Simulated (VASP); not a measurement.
**GaN with r2SCAN + rVV10: from relaxation to properties**

Aim: relax GaN with r2SCAN + rVV10, compute its properties on that cell and hold them against experiment. The steps: relaxing cell and atoms (r2SCAN + rVV10), second relaxation, density, ELF and potential (r2SCAN + rVV10), bands along the symmetry lines (r2SCAN + rVV10), density of states (r2SCAN + rVV10), vibrations at Γ (r2SCAN + rVV10), elastic constants (r2SCAN + rVV10), independent-particle dielectric function (r2SCAN + rVV10) and bands along the symmetry lines (r2SCAN + rVV10 + SOC). Left out of this account: 1 further run (core levels: core levels are not valid at this level). The start is a cell from a database of measured crystal structures.

Main program and level: VASP 6.6.1; r2SCAN with rVV10; plane waves and PAW (Ga_d, N), in the first sound run; inputs show where later runs differ.

**Measured values to reproduce.**

“Vacancy defect in bulk and at (10overline10) surface of GaN: A combined first-principles theoretical and experimental analysis” (2017, arxiv:1710.05670) quotes from earlier work for GaN, wurtzite (bulk w-GaN, literature): lattice constant a (a, Expt. column of Table I) 3.189 Å; lattice constant c (c, Expt. column of Table I) 5.186 Å.

“On the origin of Blue Luminescence in Mg doped GaN” (2017, arxiv:1708.04036) quotes from earlier work for GaN, wurtzite (literature experimental value, sample not described, 2 K): band gap (band gap at 2 K) 3.51 eV [Literature value quoted for comparison without method or sample details; may be an …].

For GaN, wurtzite (bulk single crystal used as calibration reference), “Dual Optical Marker Raman Characterization of Strained GaN-channels on AlN Using AlN/GaN/AlN Quantum Wells and 15N Isotopes” (2015, arxiv:1502.00072) gives, by Raman spectroscopy, 488 nm, backscattering: Raman mode (E2(high)) 567.4 cm⁻¹ [bulk reference crystal measured as a calibration].

This is a report of a sequence of runs, with most program output left out.

The database entry behind the starting cell differs from later determinations by our own check (thin film, about 0.3 % long), so it need not match the best structure at ambient conditions.

## (1) The structure

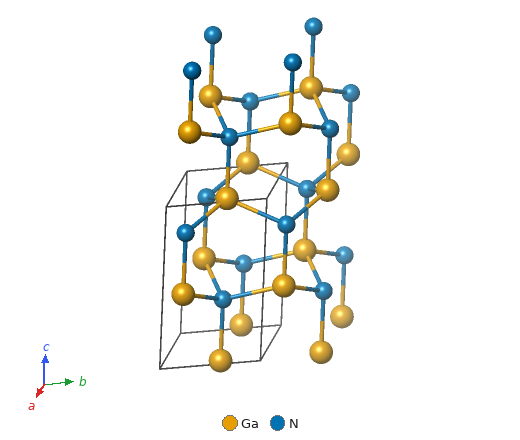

The cell as given, slightly off an axis (gallium orange, nitrogen blue). 2×2×2 cells are drawn.

## (2) Relaxing cell and atoms (r2SCAN + rVV10)

Properties are meant for the cell that this level of theory prefers, so cell and atoms are relaxed first (ISIF = 3) until forces and stress are small; EDIFFG sets the threshold. r2SCAN adds the kinetic-energy density, costs more than a GGA and is run with LASPH. LUSE_VDW switches on a nonlocal correlation term for dispersion.

Input file INCAR:

```
SYSTEM = GaN
PREC = Accurate
ENCUT = 520
EDIFF = 1E-06
NELM = 100
ISMEAR = 0
SIGMA = 0.05
LREAL = .FALSE.
ALGO = Normal
METAGGA = R2SCAN
LUSE_VDW = .TRUE.
IVDW_NL = 2
BPARAM = 11.95
CPARAM = 0.0093
LASPH = .TRUE.
NBANDS = 24
LORBIT = 11
LWAVE = .FALSE.
LCHARG = .FALSE.
KPAR = 4
IBRION = 2
NSW = 60
ISIF = 3
EDIFFG = -0.01
```

Input file POSCAR:

```
GaN
1.0
    3.1972000000      0.0000000000      0.0000000000
   -1.5986000000      2.7688564210      0.0000000000
    0.0000000000      0.0000000000      5.2070000000
Ga N
2 2
Direct
    0.6666666667      0.3333333333      0.5912000000
    0.3333333333      0.6666666667      0.0912000000
    0.6666666667      0.3333333333      0.9688000000
    0.3333333333      0.6666666667      0.4688000000
```

Input file KPOINTS:

```
Automatic mesh
0
Gamma
8 8 5
0 0 0
```

The projector-augmented-wave data sets are Ga_d and N (PBE family, release 64).

Started as:

```bash
> mpirun -np 4 vasp_std
```

Elapsed: 4 min, on 4 MPI ranks of AMD EPYC 7R43, shared host; peak memory 0.99 GiB; 16 min of CPU time.

The gap is read on the k-mesh alone, so it is an upper bound where the band edges lie off the mesh. The PAW data sets were made with PBE, which is usual practice but a small mismatch for other functionals. The run keeps the 12 symmetry operations of its start, so it cannot find a distortion of lower symmetry.

Step by step:

```tsv
step	energy less that of the first step (eV)	largest force (eV/Å)	pressure (GPa)	volume (Å³)
1	0.0000	0.0595	-2.75	46.10
2	0.0003	0.0331	3.07	44.79
3	-0.0060	0.0163	0.07	45.44
4	-0.0060	0.0175	-0.10	45.45
5	-0.0060	0.0043	-0.02	45.45
```

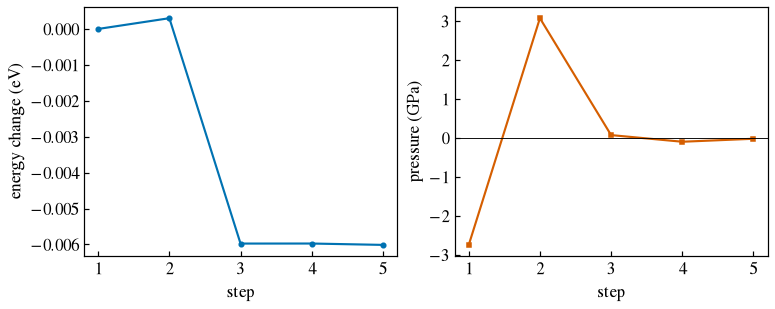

Energy and pressure along the relaxation.

```tsv
conventional cell, symmetrised	before	after	change
a (Å)	3.197	3.183	-0.5 %
b (Å)	3.197	3.183	-0.5 %
c (Å)	5.207	5.181	-0.5 %
volume (Å³/atom)	11.52	11.36	-1.4 %
```

The relaxed structure:

```
Ga N
1.0
     3.18273    0.00000    0.00000
    -1.59136    2.75632    0.00000
     0.00000    0.00000    5.18139
Ga N
2 2
Direct
  0.66667 0.33333 0.59160
  0.33333 0.66667 0.09160
  0.66667 0.33333 0.96840
  0.33333 0.66667 0.46840
```

This step gave:

- electrons: 36
- bands: 24
- irreducible k-points: 30
- symmetry operations: 12
- free energy (TOTEN): -42.83 eV
- Fermi energy: 5.3 eV
- pressure: -0.02239 GPa
- metallic: no
- valence top at k: 0, 0, 0
- conduction bottom at k: 0, 0, 0
- least direct gap at k: 0, 0, 0
- SCF cycles over all ionic steps: 41
- gap on the k-mesh: 2.312 eV
- least direct gap on the k-mesh: 2.312 eV

It ends with a largest force of 0.004 eV/Å and a pressure of -0.02 GPa. The volume lies -1.4 % from that of the database's start, which holds the thermal and zero-point expansion of its experiment.

## (3) Second relaxation

A relaxation keeps the plane waves of the cell it began with, so it is repeated from the new cell, on a basis made for it.

INCAR is that of step 2.

Input file POSCAR:

```
GaN
1.0
    3.1827274729      0.0000000000      0.0000000000
   -1.5913637365      2.7563228449      0.0000000000
    0.0000000000      0.0000000000      5.1813946346
Ga N
2 2
Direct
    0.6666666667      0.3333333333      0.5915951466
    0.3333333333      0.6666666667      0.0915951466
    0.6666666667      0.3333333333      0.9684048534
    0.3333333333      0.6666666667      0.4684048534
```

KPOINTS is that of step 2.

Started as:

```bash
> mpirun -np 4 vasp_std
```

Elapsed: 75 s, on 4 MPI ranks; peak memory 0.98 GiB; 4.9 min of CPU time.

Little changed from the start: no atom moved by 0.005 Å and no cell edge by 0.1 %.

Numbers from this step:

```yaml
fermi_energy: 5.333 eV
pressure: -0.03784 GPa
scf_cycles_over_all_ionic_steps: 14
```

It ends with a largest force of 0.005 eV/Å and a pressure of -0.04 GPa. The volume moved by under 0.01 %: the run met its threshold at the first step.

## (4) Density, ELF and potential (r2SCAN + rVV10)

A single point on the relaxed cell gives a clean self-consistent state, with density, ELF and potential written out.

Edit INCAR of step 3 so:

```diff
@@ -18,7 +18,5 @@
 LWAVE = .FALSE.
-LCHARG = .FALSE.
-KPAR = 4
-IBRION = 2
-NSW = 60
-ISIF = 3
-EDIFFG = -0.01
+LCHARG = .TRUE.
+ISIF = 2
+LELF = .TRUE.
+LVHAR = .TRUE.
```

POSCAR is that of step 3.

KPOINTS is that of step 3.

Started as:

```bash
> mpirun -np 4 vasp_std
```

Elapsed: 51 s, on 4 MPI ranks; peak memory 0.54 GiB; 3.3 min of CPU time.

Numbers from this step:

```yaml
scf_cycles: 14
```

Valence electrons inside each PAW sphere by angular momentum. Sphere charges, by row:

```tsv
atom	s (e)	p (e)	d (e)	tot (e)
Ga1	0.754	0.883	10.19	11.83
Ga2	0.754	0.883	10.19	11.83
N3	1.231	2.546	0	3.777
N4	1.231	2.546	0	3.777
```

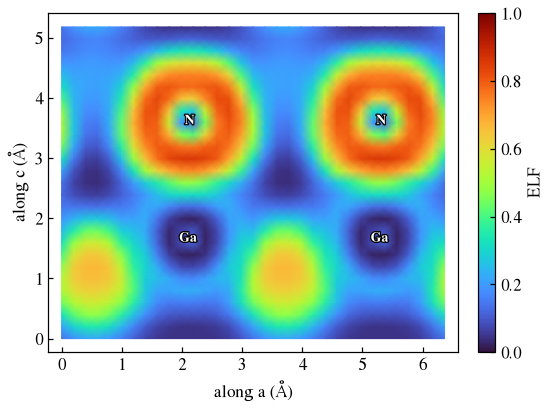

ELF in the ac plane at fractional y = 0.333, with atoms of Ga and N within 0.2 Å of it. It is the smooth field of the valence electrons, not physical close to the nuclei. The map starts off the cell's origin, so that atoms lie inside it.

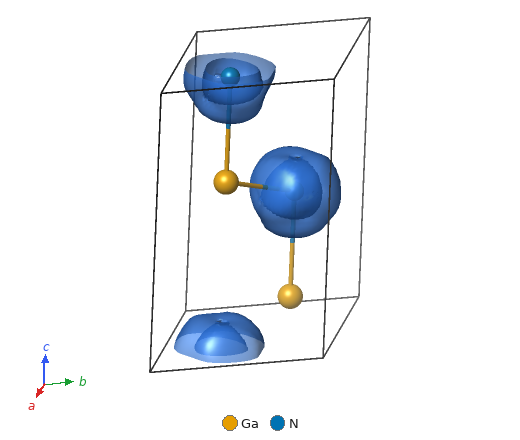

Surface of ELF = 0.78.

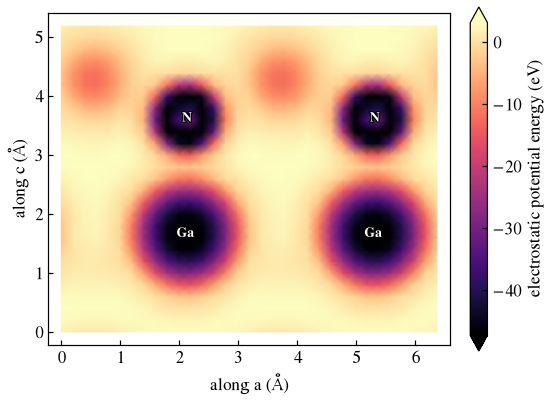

Electrostatic potential energy in the ac plane at fractional y = 0.333, with atoms of Ga and N within 0.2 Å of it. With pseudopotentials it is smooth inside the atoms' cores, unlike the true potential. The map starts off the cell's origin, so that atoms lie inside it.

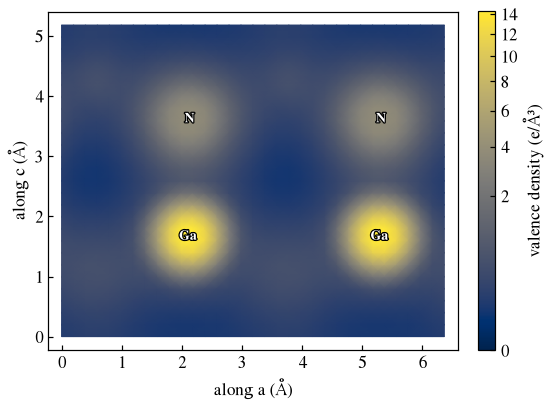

Valence density in the ac plane at fractional y = 0.333, with atoms of Ga and N within 0.2 Å of it. It is the smooth field of the valence electrons, not physical close to the nuclei. The map starts off the cell's origin, so that atoms lie inside it. The colour scale is stretched toward low values.

In this run the pressure is -0.04 GPa, small enough to go on.

## (5) Bands along the symmetry lines (r2SCAN + rVV10)

Levels along the symmetry lines show where the bands peak and cross; KPOINTS_OPT computes them in the converged potential.

Edit INCAR of step 4 so:

```diff
@@ -15,8 +15,6 @@
 LASPH = .TRUE.
-NBANDS = 24
+NBANDS = 32
 LORBIT = 11
 LWAVE = .FALSE.
-LCHARG = .TRUE.
-ISIF = 2
-LELF = .TRUE.
-LVHAR = .TRUE.
+LCHARG = .FALSE.
+KPAR = 4
```

POSCAR is that of step 4.

KPOINTS is that of step 4.

Input file KPOINTS_OPT:

```
Line mode
16
Line-mode
Reciprocal
  0.00000000   0.00000000   0.00000000 GAMMA
  0.50000000   0.00000000   0.00000000 M

  0.50000000   0.00000000   0.00000000 M
  0.33333333   0.33333333   0.00000000 K

  0.33333333   0.33333333   0.00000000 K
  0.00000000   0.00000000   0.00000000 GAMMA

  0.00000000   0.00000000   0.00000000 GAMMA
  0.00000000   0.00000000   0.50000000 A

  0.00000000   0.00000000   0.50000000 A
  0.50000000   0.00000000   0.50000000 L

  0.50000000   0.00000000   0.50000000 L
  0.33333333   0.33333333   0.50000000 H

  0.33333333   0.33333333   0.50000000 H
  0.00000000   0.00000000   0.50000000 A

  0.50000000   0.00000000   0.50000000 L
  0.50000000   0.00000000   0.00000000 M

  0.33333333   0.33333333   0.00000000 K
  0.33333333   0.33333333   0.50000000 H
```

Started as:

```bash
> mpirun -np 4 vasp_std
```

Elapsed: 3.2 min, on 4 MPI ranks; peak memory 0.99 GiB; 13 min of CPU time.

Spin-orbit coupling is off here; it would split degenerate levels.

This step gave:

```
bands                             : 32
Fermi energy                      : 5.404 eV
pressure                          : -0.05173 GPa
least gap on mesh and path        : 2.312 eV
least direct gap on mesh and path : 2.312 eV
```

Electronic bands along the path, in eV, zero at the valence-band top; v1 is the highest filled band, c1 the lowest empty one:

```tsv
point	v4	v3	v2	v1	c1	c2	c3	c4
Γ	-1.07	-0.04	0.00	0.00	2.31	4.79	9.92	10.57
M	-4.31	-2.85	-2.25	-1.03	5.53	6.10	6.51	9.34
K	-5.43	-3.06	-3.06	-2.81	5.54	8.52	8.52	9.02
Γ	-1.07	-0.04	0.00	0.00	2.31	4.79	9.92	10.57
A	-0.55	-0.55	-0.55	-0.55	4.74	4.74	9.15	9.15
L	-2.01	-2.01	-1.96	-1.96	4.85	4.85	8.40	8.40
H	-4.32	-4.32	-1.53	-1.53	7.00	7.00	7.83	7.83
A	-0.55	-0.55	-0.55	-0.55	4.74	4.74	9.15	9.15
jump to L	-2.01	-2.01	-1.96	-1.96	4.85	4.85	8.40	8.40
M	-4.31	-2.85	-2.25	-1.03	5.53	6.10	6.51	9.34
jump to K	-5.43	-3.06	-3.06	-2.81	5.54	8.52	8.52	9.02
H	-4.32	-4.32	-1.53	-1.53	7.00	7.00	7.83	7.83
```

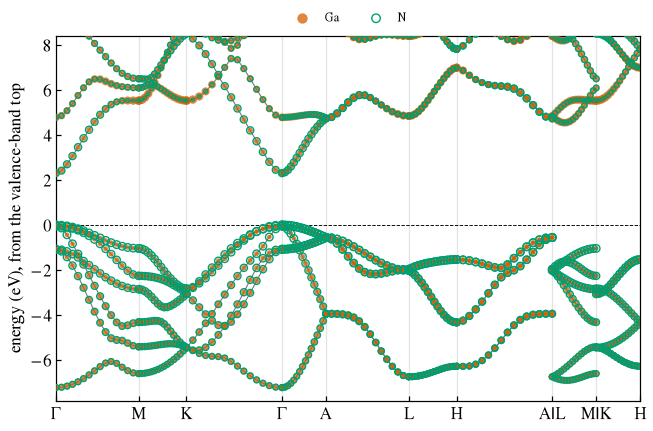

Electronic bands along the path; dots are coloured as in the legend, and their area grows with the weight.

The path finds the gap of the mesh within 0.02 eV, so the mesh comes close to both band edges.

## (6) Density of states (r2SCAN + rVV10)

Here the states are counted by energy and projected on the atoms. The mesh is finer than in the run before.

Edit INCAR of step 5 so:

```diff
@@ -5,3 +5,3 @@
 NELM = 100
-ISMEAR = 0
+ISMEAR = -5
 SIGMA = 0.05
@@ -20 +20,2 @@
 KPAR = 4
+NEDOS = 2001
```

POSCAR is that of step 5.

Input file KPOINTS:

```
Automatic mesh
0
Gamma
12 12 7
0 0 0
```

Started as:

```bash
> mpirun -np 4 vasp_std
```

The job ended after 2.3 min (4 MPI ranks; peak memory 1.2 GiB).

Numbers from this step:

```
irreducible k-points : 76
Fermi energy         : 5.096 eV
pressure             : -0.03729 GPa
```

The density of states has structure finer than the step of the table below, so its rows give means over 1 eV, whole bins alone (the curve runs from -12.0 to 10.2 eV). Peaks (eV: height): total -11.9: 3.69, -6.1: 2.98, -1.5: 5.37, 8.8: 4.44; N p -6.1: 0.848, -1.5: 2.77, 8.8: 1.17; Ga p -11.9: 0.171, -1.5: 0.807, 5.9: 0.297, 8.8: 0.493; Ga d -11.9: 2.15, -1.5: 0.358, 8.8: 0.299; Ga s -6.1: 0.937, 6.4: 0.288, 8.2: 0.487, 8.8: 1.03.

States under -12.0 eV and over 10.2 eV are left out. The density of states by energy, zero at the valence-band top; means over each step; values in states/eV/cell:

```tsv
energy (eV)	total	N p	Ga p	Ga d	Ga s	N s
-8	0	0	0	0	0	0
-7	0.369	0.101	0.0248	0.00937	0.107	0.00354
-6	2.02	0.573	0.115	0.0696	0.601	0.0479
-5	1.08	0.325	0.104	0.0589	0.204	0.0586
-4	1.32	0.470	0.202	0.0647	0.115	0.0355
-3	1.94	0.803	0.328	0.100	0.0841	0.0299
-2	2.82	1.35	0.443	0.182	0.0491	0.0179
-1	2.16	1.16	0.270	0.187	0.0134	0.00646
0	0.301	0.177	0.0217	0.0359	2.6e-4	2.1e-4
1	0	0	0	0	0	0
2	2.0e-4	1.4e-5	0	0	4.4e-5	5.9e-5
3	0.0360	0.00518	9.1e-4	2.2e-4	0.00703	0.00950
4	0.143	0.0276	0.00797	0.00109	0.0236	0.0313
5	1.06	0.129	0.138	0.0442	0.162	0.146
6	1.81	0.226	0.258	0.130	0.250	0.152
7	1.10	0.196	0.131	0.0786	0.183	0.0671
8	1.75	0.383	0.201	0.143	0.337	0.0388
9	2.01	0.521	0.258	0.137	0.408	0.0179
```

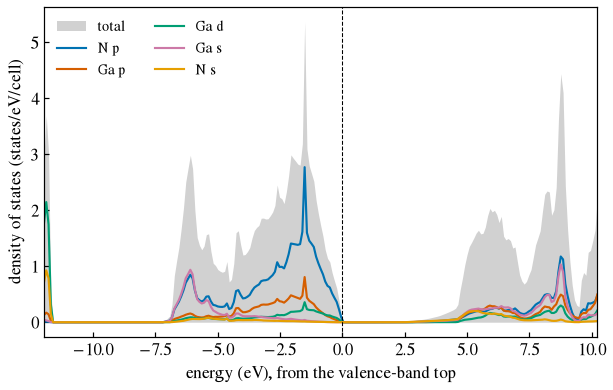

Density of states, plotted against energy.

The gap on this mesh is 2.31 eV. In the top eV of the valence band the largest shares in the PAW spheres are N p 57 %, Ga d 11 % and Ga p 10 %; in the lowest eV of the conduction band, N s 27 %, Ga s 20 % and N p 13 %. The rest lies in smaller channels or between the spheres.

## (7) Vibrations at Γ (r2SCAN + rVV10)

Zone-centre modes test whether the atoms sit at a minimum within this cell. IBRION = 6 takes the force constants from differences of forces between displaced cells, so the forces must be tight.

Input file INCAR:

```
SYSTEM = GaN
PREC = Accurate
ENCUT = 520
EDIFF = 1E-08
NELM = 100
ISMEAR = 0
SIGMA = 0.05
LREAL = .FALSE.
ALGO = Normal
METAGGA = R2SCAN
LUSE_VDW = .TRUE.
IVDW_NL = 2
BPARAM = 11.95
CPARAM = 0.0093
LASPH = .TRUE.
NBANDS = 24
LORBIT = 11
LWAVE = .FALSE.
LCHARG = .FALSE.
KPAR = 4
IBRION = 6
NFREE = 2
POTIM = 0.015
ISIF = 2
NSW = 1
```

POSCAR is that of step 6.

Input file KPOINTS:

```
Automatic mesh
0
Gamma
16 16 9
0 0 0
```

Started as:

```bash
> mpirun -np 4 vasp_std
```

Wall time 82 min (4 MPI ranks); peak memory 6.5 GiB; 5.4 h of CPU time.

The last energy, forces, stress and levels in OUTCAR belong to the last displaced cell, not to the cell of POSCAR.

This step gave:

```yaml
bands: 24
irreducible_k_points: 150
pressure_of_the_cell: -0.01500 GPa
largest_force_of_the_cell: 0.004799 eV/Å
```

Transverse limit, no LO-TO splitting. Modes at Γ, with each element's share of the kinetic energy (negative means imaginary):

```tsv
mode	frequency (cm⁻¹)	symmetry	Ga %	N %
1	-6.8	acoustic	82	18
2	-1.9	acoustic	83	17
3	-1.9	acoustic	83	17
4	147.8	E2	88	12
5	147.8	E2	88	12
6	347.8	B	100	0
7	538.4	A1	18	82
8	561.5	E1	17	83
9	561.5	E1	17	83
10	570.4	E2	12	88
11	570.4	E2	12	88
12	701.2	B	0	100
```

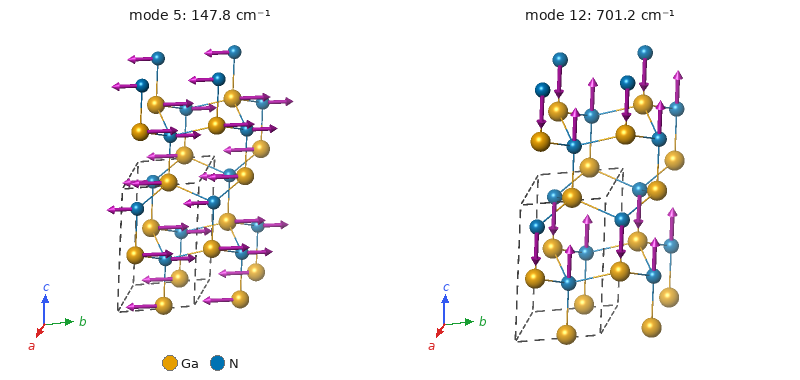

Displacement patterns of modes 5 and 12 at Γ; arrows are exaggerated. 2×2×2 cells are drawn.

The three acoustic modes lie within 6.8 cm⁻¹ of zero, and all others are real. By the characters of their eigenvectors the optical modes sort into (cm⁻¹) Raman active: E2 148, A1 538, E1 561, E2 570; infrared active: A1 538, E1 561; silent: B 348, B 701. B labels carry no number here, since it depends on the setting of the axes.

## (8) Elastic constants (r2SCAN + rVV10)

IBRION = 6 with ISIF = 3 strains the cell both ways at fixed fractional positions, and adds the ions' share afterwards from the force constants. Stress converges slowly with the basis, so the cutoff is raised.

Edit INCAR of step 7 so:

```diff
@@ -2,4 +2,4 @@
 PREC = Accurate
-ENCUT = 520
-EDIFF = 1E-08
+ENCUT = 560
+EDIFF = 1E-07
 NELM = 100
@@ -23,3 +23,3 @@
 POTIM = 0.015
-ISIF = 2
+ISIF = 3
 NSW = 1
```

POSCAR is that of step 7.

Input file KPOINTS:

```
Automatic mesh
0
Gamma
8 8 5
0 0 0
```

Started as:

```bash
> mpirun -np 4 vasp_std
```

Run time: 50 min. Hardware: 4 MPI ranks; peak memory 1.3 GiB; 3.3 h of CPU time.

This step gave:

```yaml
irreducible_k_points: 30
pressure_of_the_cell: -0.03724 GPa
largest_force_of_the_cell: 0.001554 eV/Å
mechanically_stable: yes
bulk_modulus_voigt: 199.8 GPa
shear_modulus_voigt: 115.2 GPa
bulk_modulus_hill: 199.8 GPa
shear_modulus_hill: 113.5 GPa
young_s_modulus: 286.3 GPa
poisson_s_ratio: 0.2612
```

Elastic constants with relaxed ions, Voigt order xx yy zz yz xz xy (GPa):

```
362.8 136.6  96.9   0.0   0.0   0.0
136.6 362.8  96.9   0.0   0.0   0.0
 96.9  96.9 411.7   0.0   0.0   0.0
  0.0   0.0   0.0  97.0   0.0   0.0
  0.0   0.0   0.0   0.0  97.0   0.0
  0.0   0.0   0.0   0.0   0.0 113.1
```

Elastic constants with clamped ions, Voigt order xx yy zz yz xz xy (GPa):

```
428.1 105.5  64.5   0.0   0.0   0.0
105.5 428.1  64.5   0.0   0.0   0.0
 64.5  64.5 473.2   0.0   0.0   0.0
  0.0   0.0   0.0 114.2   0.0   0.0
  0.0   0.0   0.0   0.0 114.2   0.0
  0.0   0.0   0.0   0.0   0.0 161.3
```

B/G is 1.76, which by Pugh's rule of thumb (1.75) points to a ductile solid. With the density of 6.12 g/cm³ the Hill moduli give sound speeds of 7.58 km/s (longitudinal) and 4.31 km/s (transverse), and from their mean a Debye temperature of 634 K.

(Continued in part 2 of 2.)

[Lines on the potential files, build, host, timing and source positions are cut from VASP's logs without a mark.]

[Logs are printed without paths, hosts, clocks, repeated set-up lines and the standing remarks that a program may print on its own settings, such as how far it seeks lower states.]

[Hosts, paths, dates, database ids (printed as entryN), source tags and the programs' standing remarks are cut or masked in the printed files.]

[A measured line is paired with the nearest computed mode of its activity, which favours agreement.]

[In band tables of VASP the shares of atoms and orbitals are scaled to a sum of 1 inside the atoms' spheres.]
